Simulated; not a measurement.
# Vibrational spectrum of crystalline Ir

Iridium (Ir) in the cubic space group Fm3̄m; a = 3.830 Å. The plot shows phonons computed with PBEsol from force constants that density-functional perturbation theory gave on 4 × 4 × 4 wavevectors, at the computed lattice constants. The density of states is smoothed a little.

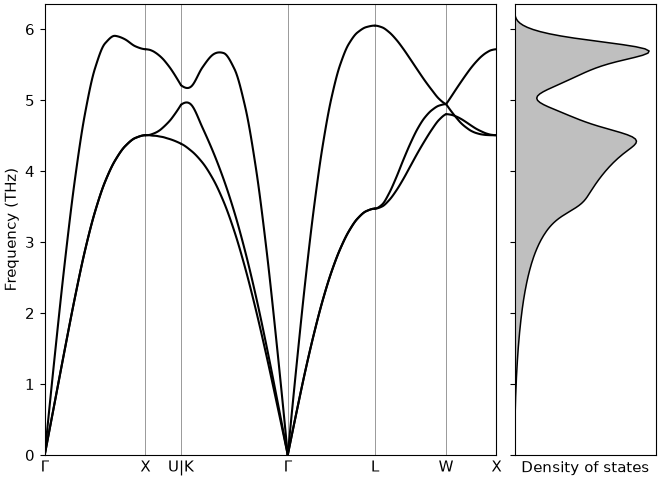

The slopes of the acoustic branches next to Γ give speeds of sound towards X of 2.9 km/s for the two transverse waves and 5.4 km/s for the longitudinal one. Along Γ–X, for example, the two lowest branches coincide: they are the transverse acoustic pair, which reaches 4.51 THz at X. The zero-point energy comes to 27.3 meV per atom.

| point | frequencies (THz) |
| --- | --- |
| Γ | 0.00 (3×) |
| X | 4.51 (2×), 5.72 |
| U, K | 4.39, 4.93, 5.21 |
| L | 3.47 (2×), 6.05 |
| W | 4.80, 4.94 (2×) |

Cost of the run (DFPT phonons, PBEsol, Ir, 1 atom, k-mesh 24×24×24, cutoff 420 eV, q-mesh 4×4×4): 5.6 min of wall time on 4 threads of Arm Neoverse V1, shared host.
